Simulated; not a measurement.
# C2H5F3GeO: a spread of methods and bases

How do the results and run time of C2H5F3GeO respond when the settings are drawn wide?

The runs use an electronic-structure code, Gaussian basis; the settings change from run to run.

## (1) The molecule

An earlier PBE0-D4 in a triple-zeta def2 set relaxation fixed the geometry.

SMILES `CC[O][Ge]([F])([F])[F]`, 12 atoms, charge 0, spin multiplicity 1.

Atoms are counted from 1 here; the program's logs count them from 0.

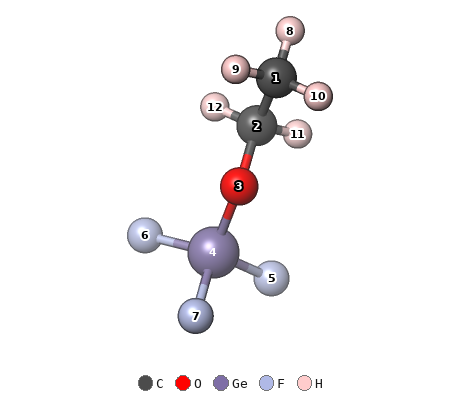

The structure; carbon dark grey, oxygen red, germanium purple, fluorine light blue, hydrogen pink; atoms are numbered from 1 in the order of the file.

## (2) B97/6-31G*

This run has unrestricted orbitals.

File in.yaml:

```yaml
crystal:
  periodic: [false, false, false]
  atoms:
    - {symbol: C, position_ang: [1.124018, 0.244559, 1.613636]}
    - {symbol: C, position_ang: [-0.026372, 0.351556, 0.649324]}
    - {symbol: O, position_ang: [0.301888, -0.418277, -0.517014]}
    - {symbol: Ge, position_ang: [-0.808588, -0.528493, -1.829886]}
    - {symbol: F, position_ang: [-1.162495, 0.989426, -2.523215]}
    - {symbol: F, position_ang: [-2.309002, -1.195924, -1.367661]}
    - {symbol: F, position_ang: [-0.136574, -1.516558, -3.034244]}
    - {symbol: H, position_ang: [0.907668, 0.820471, 2.516359]}
    - {symbol: H, position_ang: [1.291828, -0.795588, 1.897774]}
    - {symbol: H, position_ang: [2.039305, 0.634023, 1.164893]}
    - {symbol: H, position_ang: [-0.197905, 1.395251, 0.364736]}
    - {symbol: H, position_ang: [-0.946771, -0.035748, 1.099396]}
basis:
  gaussian: {orbitals: "6-31G*"}
magnetization: {spin_polarized: true, initial_magnetization: 0}
hamiltonian: {xc: {name: B97}}
output: {forces: true}
```

Run with:

```sh
$ dft run in.yaml --threads 4 --pin off --events-out ev --progress --plain --max-ram 11315MiB
```

Standard output, shortened:

```text
Functional definition: B97
  name "B97"
  cite "Becke, J. Chem. Phys. 107, 8554 (1997) doi:10.1063/1.475007"
[...]
      + integral(e_c_pw_opposite_spin*poly(b97_u_opposite, cos0, cos1, cos2))
1261 factors; integrals over basis functions are off by at most 5.6e-4 eV
[...]
mean field -68860.10032086 eV, -2530.5620117393 hartree, gradient 2.3e-5 eV, S^2 0.000000; 0 other end points of the search recorded, 0 dependent functions left out
[...]
reference -68860.10034977 eV, -2530.5620128015 hartree; 42, 42 occupied and 93, 93 virtual orbitals, 1261 factors
Total energy: -68860.10034977 eV, -2530.5620128015 hartree
Atom 0 at     1.124018     0.244559     1.613636 Å, force     0.227184    -0.013217     0.205991 eV/Å
Atom 1 at    -0.026372     0.351556     0.649324 Å, force    -0.307388     0.143223    -0.035742 eV/Å
Atom 2 at     0.301888    -0.418277    -0.517014 Å, force     0.550752    -0.181094     0.197345 eV/Å
Atom 3 at    -0.808588    -0.528493    -1.829886 Å, force    -0.182693     0.028517    -0.128090 eV/Å
Atom 4 at    -1.162495     0.989426    -2.523215 Å, force    -0.080957     0.411302    -0.186502 eV/Å
Atom 5 at    -2.309002    -1.195924    -1.367661 Å, force    -0.395058    -0.189871     0.131414 eV/Å
Atom 6 at    -0.136574    -1.516558    -3.034244 Å, force     0.197933    -0.281298    -0.335536 eV/Å
Atom 7 at     0.907668     0.820471     2.516359 Å, force    -0.023461     0.091226     0.153490 eV/Å
Atom 8 at     1.291828    -0.795588     1.897774 Å, force     0.037788    -0.163775     0.049638 eV/Å
Atom 9 at     2.039305     0.634023     1.164893 Å, force     0.152968     0.056575    -0.063757 eV/Å
Atom 10 at    -0.197905     1.395251     0.364736 Å, force    -0.036732     0.148938    -0.044573 eV/Å
Atom 11 at    -0.946771    -0.035748     1.099396 Å, force    -0.140336    -0.050526     0.056322 eV/Å
Dipole moment:     0.128548     0.212255     0.539645 e Å
```

Run time: 9.5 s. Hardware: 4 threads of Arm Neoverse V1, shared host; peak memory 0.64 GiB.

Largest force 0.612 eV/Å, dipole 2.85 D, ⟨S²⟩ 0.000.

## (3) B3LYP/def2-SVP

Options: finite nuclei, D4 dispersion, the search for lower states set to light.

Edit in.yaml of step 2 so:

```diff
@@ -16,5 +16,5 @@
 basis:
-  gaussian: {orbitals: "6-31G*"}
-magnetization: {spin_polarized: true, initial_magnetization: 0}
-hamiltonian: {xc: {name: B97}}
+  gaussian: {orbitals: def2-SVP, nuclear_model: gaussian}
+hamiltonian: {xc: {name: B3LYP}, dispersion: d4}
+scf: {lower_state_search: light}
 output: {forces: true}
```

The command is unchanged.

Standard output, shortened:

```text
Functional definition: B3LYP
  name "B3LYP"
  cite "Stephens, Devlin, Chabalowski & Frisch, J. Phys. Chem. 98, 11623 (1994) doi:10.1021/j100096a001"
  cite "Becke, Phys. Rev. A 38, 3098 (1988) doi:10.1103/PhysRevA.38.3098"
  cite "Lee, Yang & Parr, Phys. Rev. B 37, 785 (1988) doi:10.1103/PhysRevB.37.785"
  cite "Vosko, Wilk & Nusair, Can. J. Phys. 58, 1200 (1980) doi:10.1139/p80-159"
[...]
1371 factors; integrals over basis functions are off by at most 1.5e-3 eV
[...]
mean field -68859.06219284 eV, -2530.5238612380 hartree, gradient 6.9e-5 eV, S^2 0.000000; 0 other end points of the search recorded, 0 dependent functions left out
[...]
reference -68859.06244575 eV, -2530.5238705324 hartree; 42, 42 occupied and 99, 99 virtual orbitals, 1371 factors
Total energy: -68859.44950125 eV, -2530.5380945596 hartree
[...]
Atom 2 at     0.301888    -0.418277    -0.517014 Å, force     0.181089    -0.031868     0.120589 eV/Å
Atom 3 at    -0.808588    -0.528493    -1.829886 Å, force     0.067198    -0.043442    -0.018701 eV/Å
Atom 4 at    -1.162495     0.989426    -2.523215 Å, force    -0.083108     0.393094    -0.151556 eV/Å
Atom 5 at    -2.309002    -1.195924    -1.367661 Å, force    -0.371965    -0.159839     0.140640 eV/Å
Atom 6 at    -0.136574    -1.516558    -3.034244 Å, force     0.176627    -0.270281    -0.336267 eV/Å
Atom 7 at     0.907668     0.820471     2.516359 Å, force    -0.040085     0.159814     0.270291 eV/Å
Atom 8 at     1.291828    -0.795588     1.897774 Å, force     0.057995    -0.304122     0.076598 eV/Å
Atom 9 at     2.039305     0.634023     1.164893 Å, force     0.270955     0.103162    -0.132626 eV/Å
Atom 10 at    -0.197905     1.395251     0.364736 Å, force    -0.075250     0.294510    -0.071527 eV/Å
Atom 11 at    -0.946771    -0.035748     1.099396 Å, force    -0.273457    -0.086122     0.122109 eV/Å
Dipole moment:     0.132413     0.212404     0.543520 e Å
```

Run time: 2.7 s. Hardware: 4 threads of Arm Neoverse V1, shared host; peak memory 0.4 GiB.

Largest force 0.466 eV/Å, dipole 2.87 D.

## (4) HF/aug-pcseg-2

Edit in.yaml of step 3 so:

```diff
@@ -16,5 +16,3 @@
 basis:
-  gaussian: {orbitals: def2-SVP, nuclear_model: gaussian}
-hamiltonian: {xc: {name: B3LYP}, dispersion: d4}
-scf: {lower_state_search: light}
-output: {forces: true}
+  gaussian: {orbitals: aug-pcseg-2}
+hamiltonian: {xc: {name: HF}}
```

Launched as before.

Standard output:

```text
Functional definition: HF
  name "HF"
  cite "Fock, Z. Phys. 61, 126 (1930) doi:10.1007/BF01340294"
  parent pbe
  exchange = exact_x
  correlation = 0
2339 factors; their error is unknown
mean field evaluation 1: about -68770.8880 eV, gradient 5.6e1 eV
mean field evaluation 2: about -68774.7999 eV, gradient 3.5e1 eV
mean field evaluation 4: about -68776.5026 eV, gradient 1.2e0 eV
mean field evaluation 8: about -68777.7991 eV, gradient 1.2e0 eV
mean field -68777.79989390 eV, -2527.5375268336 hartree, gradient 1.4e-5 eV, S^2 0.000000; 0 other end points of the search recorded, 0 dependent functions left out
reference -68777.79989390 eV, -2527.5375268336 hartree; 42, 42 occupied and 408, 408 virtual orbitals, 2339 factors
Total energy: -68777.79989390 eV, -2527.5375268336 hartree
```

It took 8 s on 4 threads of Arm Neoverse V1, shared host; peak memory 1.7 GiB.

## (5) PBEsol/pcseg-2

Options: multiplicity 3, D3(BJ) with three-body dispersion.

Edit in.yaml of step 4 so:

```diff
@@ -16,3 +16,5 @@
 basis:
-  gaussian: {orbitals: aug-pcseg-2}
-hamiltonian: {xc: {name: HF}}
+  gaussian: {orbitals: pcseg-2}
+magnetization: {spin_polarized: true, initial_magnetization: 2}
+hamiltonian: {xc: {name: PBEsol}, dispersion: d3bjatm}
+output: {forces: true}
```

Same command.

Standard output, shortened:

```text
Functional definition: PBEsol
  name "PBEsol"
  cite "Perdew et al., Phys. Rev. Lett. 100, 136406 (2008) doi:10.1103/PhysRevLett.100.136406"
  cite "Perdew, Burke & Ernzerhof, Phys. Rev. Lett. 77, 3865 (1996) doi:10.1103/PhysRevLett.77.3865"
  parent pbesol
[...]
1571 factors; their error is unknown
[...]
mean field -68774.06154696 eV, -2527.4001451177 hartree, gradient 4.5e-6 eV, S^2 2.002243; 8 other end points of the search recorded, 0 dependent functions left out
[...]
reference -68774.06160845 eV, -2527.4001473773 hartree; 43, 41 occupied and 250, 252 virtual orbitals, 1571 factors
Total energy: -68774.15020118 eV, -2527.4034030999 hartree
Atom 0 at     1.124018     0.244559     1.613636 Å, force    -0.571882     0.261814    -0.096909 eV/Å
Atom 1 at    -0.026372     0.351556     0.649324 Å, force     2.699411    -1.238770     0.393049 eV/Å
Atom 2 at     0.301888    -0.418277    -0.517014 Å, force     3.354372     0.999362     5.225326 eV/Å
Atom 3 at    -0.808588    -0.528493    -1.829886 Å, force    -2.551370    -0.355668    -3.199295 eV/Å
Atom 4 at    -1.162495     0.989426    -2.523215 Å, force    -0.460177     2.370859    -1.079560 eV/Å
Atom 5 at    -2.309002    -1.195924    -1.367661 Å, force    -2.272753    -1.099383     0.752688 eV/Å
Atom 6 at    -0.136574    -1.516558    -3.034244 Å, force     0.988657    -1.422359    -1.706890 eV/Å
Atom 7 at     0.907668     0.820471     2.516359 Å, force    -0.017659     0.206544     0.382191 eV/Å
Atom 8 at     1.291828    -0.795588     1.897774 Å, force     0.135086    -0.304790     0.083642 eV/Å
Atom 9 at     2.039305     0.634023     1.164893 Å, force     0.327433     0.055691    -0.096442 eV/Å
Atom 10 at    -0.197905     1.395251     0.364736 Å, force    -0.631260     0.610179    -0.505201 eV/Å
Atom 11 at    -0.946771    -0.035748     1.099396 Å, force    -0.999859    -0.083480    -0.152601 eV/Å
Dipole moment:     0.549794     0.406870     1.331973 e Å
```

Run time: 25 s. Hardware: 4 threads of Arm Neoverse V1, shared host; peak memory 0.77 GiB.

Largest force 6.289 eV/Å, dipole 7.19 D, ⟨S²⟩ 2.002.

## (6) wB97M-V/def2-TZVPP

Set apart from the defaults: charge +1, multiplicity 2, atoms shaken by 0.08 Å, finite nuclei.

File in.yaml:

```yaml
crystal:
  periodic: [false, false, false]
  atoms:
    - {symbol: C, position_ang: [1.201280, 0.267897, 1.569446]}
    - {symbol: C, position_ang: [-0.037505, 0.359166, 0.677944]}
    - {symbol: O, position_ang: [0.166685, -0.401754, -0.553950]}
    - {symbol: Ge, position_ang: [-0.736927, -0.672706, -1.912719]}
    - {symbol: F, position_ang: [-1.247513, 1.069949, -2.351386]}
    - {symbol: F, position_ang: [-2.273315, -1.232216, -1.373483]}
    - {symbol: F, position_ang: [-0.075289, -1.462730, -3.085068]}
    - {symbol: H, position_ang: [1.039158, 0.848009, 2.792320]}
    - {symbol: H, position_ang: [1.187644, -0.701509, 1.911296]}
    - {symbol: H, position_ang: [1.943346, 0.624118, 1.107029]}
    - {symbol: H, position_ang: [-0.106724, 1.316462, 0.261603]}
    - {symbol: H, position_ang: [-0.903338, -0.093026, 1.081893]}
basis:
  gaussian: {orbitals: def2-TZVPP, nuclear_model: gaussian}
total_charge: 1
magnetization: {spin_polarized: true, initial_magnetization: 1}
hamiltonian: {xc: {name: wB97M-V}}
```

The command is unchanged.

Standard output, shortened:

```text
Functional definition: wB97M-V
  name "wB97M-V"
  cite "Mardirossian & Head-Gordon, J. Chem. Phys. 144, 214110 (2016) doi:10.1063/1.4952647"
  cite "Becke, J. Chem. Phys. 107, 8554 (1997) doi:10.1063/1.475007"
  cite "Vydrov & Van Voorhis, J. Chem. Phys. 133, 244103 (2010) doi:10.1063/1.3521275"
  # Of w^i u^j: cxij and so on, Table III.
[...]
  gx(w, u) = 1 - cx + cx01*u + cx10*w
  gss(w, u) = css00 + css04*u^4 + css10*w + css20*w^2 + css43*w^4*u^3
  gos(w, u) = cos00 + cos10*w + (cos20 + cos21*u)*w^2 + (cos60 + cos61*u)*w^6
[...]
      + integral(e_c_pw_mod_opposite_spin*gos(b97_w_opposite, b97_u_opposite)) + vv10(b, c)
1660 factors; their error is unknown
352 factors; integrals over basis functions are off by at most 7.5e-6 eV
[...]
mean field -68859.54729652 eV, -2530.5416884695 hartree, gradient 1.3e-5 eV, S^2 0.754484; 4 other end points of the search recorded, 0 dependent functions left out
reference -68859.54734193 eV, -2530.5416901382 hartree; 42, 41 occupied and 262, 263 virtual orbitals, 1660 factors
Total energy: -68859.54734193 eV, -2530.5416901382 hartree
```

Run time: 1.9 min. Hardware: 4 threads of Arm Neoverse V1, shared host; peak memory 2.5 GiB.

⟨S²⟩ 0.754.

(Continued in part 2 of 2.)
